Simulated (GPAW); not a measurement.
**Al: plasmons and their dispersion**

Aim: the loss function of Al against energy and momentum transfer, as electron energy-loss or inelastic X-ray scattering sees it.

Method: DFT, PBE, plane-wave PAW (GPAW data sets), scalar-relativistic, RPA, finite momentum transfer, in GPAW 26.7.0.

### Step 1. Set-up

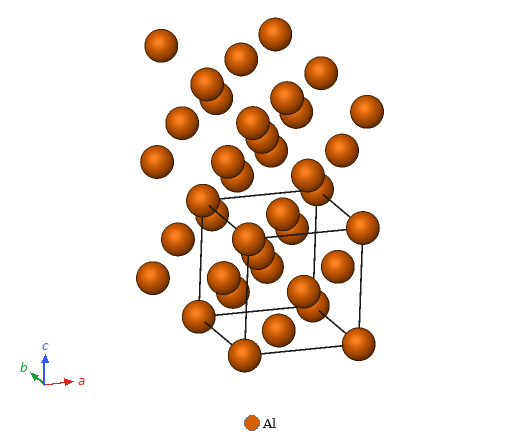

The starting structure, seen slightly off an axis (aluminium orange). 1×2×2 cells are drawn. This picture shows the conventional cell, with its axes. Some periodic images of atoms are drawn too.

Structure file:

```
Al
1.0
     0.00000    2.02481    2.02481
     2.02481    0.00000    2.02481
     2.02481    2.02481    0.00000
Al
1
Direct
  0.00000 0.00000 0.00000
```

### Step 2. Ground state

The self-consistent density comes first; it also tells whether there is a gap, which decides the occupations and the need for a Drude term.

This step: DFT, PBE, plane-wave PAW (GPAW data sets), scalar-relativistic, ground state (GPAW 26.7.0).

Contents of gs.py:

```python
from ase import Atoms
from ase.dft.bandgap import bandgap
from gpaw import GPAW, PW, FermiDirac

atoms = Atoms(['Al'],
              cell=[[0.000000000000, 2.024805000000, 2.024805000000],
                    [2.024805000000, 0.000000000000, 2.024805000000],
                    [2.024805000000, 2.024805000000, 0.000000000000]],
              scaled_positions=[[0.000000000000, 0.000000000000, 0.000000000000]],
              pbc=[True, True, True])
atoms.calc = GPAW(mode=PW(500), xc='PBE', kpts={'size': (9, 9, 9), 'gamma': True},
                  occupations=FermiDirac(0.05), maxiter=150, txt='gs.txt')
print('energy (eV)', atoms.get_potential_energy())
print('Fermi level (eV)', atoms.calc.get_fermi_level())
print('valence electrons', atoms.calc.get_number_of_electrons())
print('gap (eV)', bandgap(atoms.calc, output=None)[0])
print('direct gap (eV)', bandgap(atoms.calc, direct=True, output=None)[0])
atoms.calc.write('gs.gpw')
```

Command:

```bash
$ OMP_NUM_THREADS=1 python gs.py
```

Numbers of over 12 decimals in the logs are rounded to 6 here.

What it wrote:

```text
__  _  _
 | _ |_)|_||  |
 |__||  | ||/\| - 26.7.0

Versions:
  Python: 3.12.14
  ASE:    3.29.0
  Numpy:  2.5.5
  Scipy:  1.18.1
  Libxc:  7.0.0

Input parameters:
  mode=PW(ecut=500.0),
  kpts=MonkhorstPack(size=(9, 9, 9), gamma=True),
  maxiter=150,
  occupations=Occupations(name='fermi-dirac', width=0.05, fixmagmom=False),
  xc=XC(name='PBE')

Diagonalizing LCAO Hamiltonian
Converting LCAO to pw mode

       Al

[...]
Fermi level: 7.073
Eigenvalues  # (at kpt = [0.000, 0.000, 0.000])
| band index |      eig [eV] | occ [0-2] |
|          0 |        -3.994 |     2.000 |
|          1 |        21.142 |     0.000 |
|          2 |        21.142 |     0.000 |
|          3 |        21.142 |     0.000 |

No gap
No difference between direct/indirect transitions

--- standard output ---
energy (eV) -3.707425
Fermi level (eV) 7.072835
valence electrons 3.0
gap (eV) 0.0
direct gap (eV) 0.0
[key lines of the parts left out:]
Converged in 7 steps
Free energy:      -3.709987
dipole moment: (-6.947812, -6.947812, -6.947812)  # |e|*Ang
```

Wall time 2.4 s (1 thread of Arm Neoverse V2, shared host); peak memory 0.11 GiB.

Read-outs, printed or worked out from the files:

* energy: -3.707 eV
* Fermi energy: 7.073 eV
* electrons: 3

There are states at the Fermi level within the smearing, so the occupations stay smeared.

### Step 3. Bands for the response

The response needs many more empty bands than the density does.

This step: DFT, PBE, plane-wave PAW (GPAW data sets), scalar-relativistic, bands at fixed density (GPAW 26.7.0).

Contents of nscf.py:

```python
from ase.dft.bandgap import bandgap
from gpaw import GPAW, FermiDirac

calc = GPAW('gs.gpw').fixed_density(kpts={'size': (21, 21, 21), 'gamma': True}, nbands=19, convergence={'bands': 13},
                                    occupations=FermiDirac(0.05), txt='nscf.txt')
print('gap (eV)', bandgap(calc, output=None)[0])
print('direct gap (eV)', bandgap(calc, direct=True, output=None)[0])
print('top band over the Fermi level (eV)', min(calc.get_eigenvalues(kpt=k)[12] for k in range(len(calc.get_ibz_k_points()))) - calc.get_fermi_level())
calc.write('full.gpw', mode='all')
```

Command:

```bash
$ OMP_NUM_THREADS=1 python nscf.py
```

What it wrote:

```text
Diagonalizing LCAO Hamiltonian
Converting LCAO to pw mode
convergence criteria:
- Maximum integral of absolute [eigenst]ate change: 4e-08 eV^2 / valence electron
maximum number of iterations: 150

SCF iterations
|iter     |      energy | eigst |  dens |
|iter:   1||             | +3.61 |       |
|iter:   2||             | +1.71 |       |
|iter:   3||             | -0.93 |       |
|iter:   4||             | -2.83 |       |
|iter:   5||             | -4.99 |       |
|iter:   6||             | -6.66 |       |
|iter:   7||             | -7.60c|       |
SCF steps: 7
  __  _  _
 | _ |_)|_||  |
 |__||  | ||/\| - 26.7.0

Versions:
  Python: 3.12.14
  ASE:    3.29.0
  Numpy:  2.5.5
  Scipy:  1.18.1
  Libxc:  7.0.0

Input parameters:
  mode=PW(ecut=500.0),
  convergence={'bands': 13},
  gpts=array([15, 15, 15]),
  kpts=MonkhorstPack(size=(21, 21, 21), gamma=True),
  maxiter=150,
  nbands=19,
  occupations=Occupations(name='fermi-dirac', width=0.05, fixmagmom=False),
  parallel={},
  xc=XC(name='PBE')

--- standard output ---
gap (eV) 0.0
direct gap (eV) 0.0
top band over the Fermi level (eV) 24.722768
```

Elapsed: 25 s, on 1 thread; peak memory 0.18 GiB.

### Step 4. Loss at finite momentum

The inverse dielectric function at finite momentum is what electrons and inelastic X-rays measure.

This step: DFT, PBE, plane-wave PAW (GPAW data sets), scalar-relativistic, RPA, finite momentum transfer (GPAW 26.7.0).

Contents of eels.py:

```python
import numpy as np
from gpaw.response.df import DielectricFunction

df = DielectricFunction('full.gpw', frequencies={'type': 'nonlinear', 'domega0': 0.03, 'omega2': 8},
                        ecut=50,
                        eta=0.15,
                        nbands=13,
                        txt='df.txt')
for i, q_c in enumerate([[0.0476190476, 0.0000000000, 0.0000000000], [0.0952380952, 0.0000000000, 0.0000000000], [0.1428571429, 0.0000000000, 0.0000000000], [0.1904761905, 0.0000000000, 0.0000000000], [0.2857142857, 0.0000000000, 0.0000000000], [0.3333333333, 0.0000000000, 0.0000000000]]):
    df.get_eels_spectrum(xc='RPA', q_c=np.array(q_c), filename=f'eels_{i}.csv')
```

Command:

```bash
$ OMP_NUM_THREADS=1 python eels.py
```

What it wrote:

```text
Using integrator: PointIntegrator
NonLinearFrequencyDescriptor(from 0.000 to 50.622 eV, 467 points)
Nonperiodic BCs:  [False False False]
Using integrator: PointIntegrator
NonLinearFrequencyDescriptor(from 0.000 to 50.622 eV, 467 points)
Nonperiodic BCs:  [False False False]
Using integrator: PointIntegrator

Calculating chi0 body with:
    Ground state adapter containing:
    Number of spins: 1
    Number of kpoints: 9261
    Number of irreducible kpoints: 286
    Number of completely occupied states: 1
    Number of partially occupied states: 3

    Linear response parametrization:
    q_c: [0.0476190476, 0.0, 0.0]
    Number of frequency points: 467
    Planewave cutoff: 50.0
    Number of bands: 13
    Number of planewaves: 15
    Broadening (eta): 0.15

Integrating chi0 body.

Symmetries of q_c:
    Direct symmetries (Uq -> q): 6
    Indirect symmetries (TUq -> q): 0
In total 6 allowed symmetries.

1771 groups of equivalent kpoints. 80.876795% reduction.

Integral kind: spectral function
```

It took 48 s on 1 thread; peak memory 0.17 GiB.

Read-outs, printed or worked out from the files:

| Item | Value |
| --- | --- |
| centre of weight of the strongest loss peak in the window | 15.26 eV |

The loss function −Im 1/ε(q,E) has structure finer than the step of the table below, so its rows give means over 2 eV, whole bins alone (the curve runs from 0 to 24.7 eV). Peaks (eV: height): q = 0.13 Å⁻¹ 15.2: 20.8; q = 0.26 Å⁻¹ 15.3: 19.6; q = 0.38 Å⁻¹ 15.6: 18.9; q = 0.51 Å⁻¹ 15.9: 16.5; q = 0.77 Å⁻¹ 17.0: 13.3.

The momentum lies along (-0.58, 0.58, 0.58); shown as far as the bands summed reach, 25 eV. Table of loss function −Im 1/ε(q,E) by energy loss; means over each step:

| energy loss (eV) | q = 0.13 Å⁻¹ | q = 0.26 Å⁻¹ | q = 0.38 Å⁻¹ | q = 0.51 Å⁻¹ | q = 0.77 Å⁻¹ | q = 0.90 Å⁻¹ |
| --- | --- | --- | --- | --- | --- | --- |
| 2 | 0.00815 | 0.0148 | 0.0225 | 0.0285 | 0.0385 | 0.0412 |
| 4 | 0.0153 | 0.0163 | 0.0324 | 0.0511 | 0.0710 | 0.0776 |
| 6 | 0.0248 | 0.0240 | 0.0251 | 0.0518 | 0.103 | 0.118 |
| 8 | 0.0426 | 0.0404 | 0.0371 | 0.0366 | 0.128 | 0.154 |
| 10 | 0.0878 | 0.0809 | 0.0745 | 0.0706 | 0.138 | 0.208 |
| 12 | 0.252 | 0.243 | 0.217 | 0.188 | 0.150 | 0.228 |
| 14 | 3.02 | 2.27 | 1.52 | 0.924 | 0.395 | 0.320 |
| 16 | 7.43 | 8.02 | 8.43 | 8.43 | 4.23 | 1.37 |
| 18 | 0.460 | 0.490 | 0.638 | 0.934 | 4.57 | 6.45 |
| 20 | 0.142 | 0.155 | 0.175 | 0.211 | 0.431 | 0.844 |
| 22 | 0.0774 | 0.0816 | 0.0884 | 0.102 | 0.158 | 0.225 |

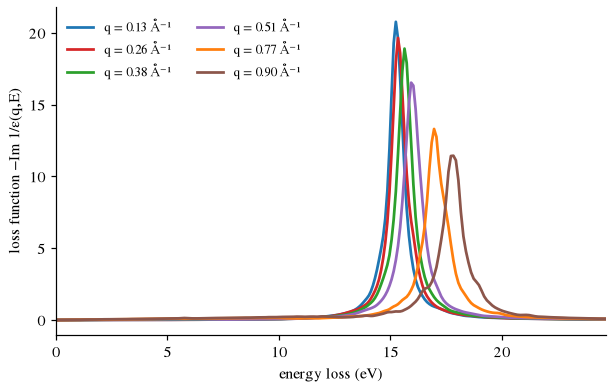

Loss function −Im 1/ε(q,E), plotted against energy loss.

### Step 5. Results

* centre of weight of the strongest loss peak in the window (loss at finite momentum, q = 0.13 per Å): 15.3 eV

What this shows: At q = 0.13 Å⁻¹ the loss function has distinct maxima near 15.3 eV. Loss at finite momentum: the centre of weight of the main loss peak, taken over the points above half height, moves from 15.3 eV at q = 0.13 Å⁻¹ to 17.8 eV at 0.90 Å⁻¹. Heights and fine structure depend on the k-mesh and the broadening typed. The window ends at 25 eV, and stronger loss can lie above it. 

[Machine, clock and banner lines and Python warnings are left out of the logs.]

[Logs are printed without paths, hosts, clocks, repeated set-up lines and the standing remarks that a program may print on its own settings, such as how far it seeks lower states.]

[Hosts, paths, dates, database ids (printed as entryN), source tags and the programs' standing remarks are cut or masked in the printed files.]
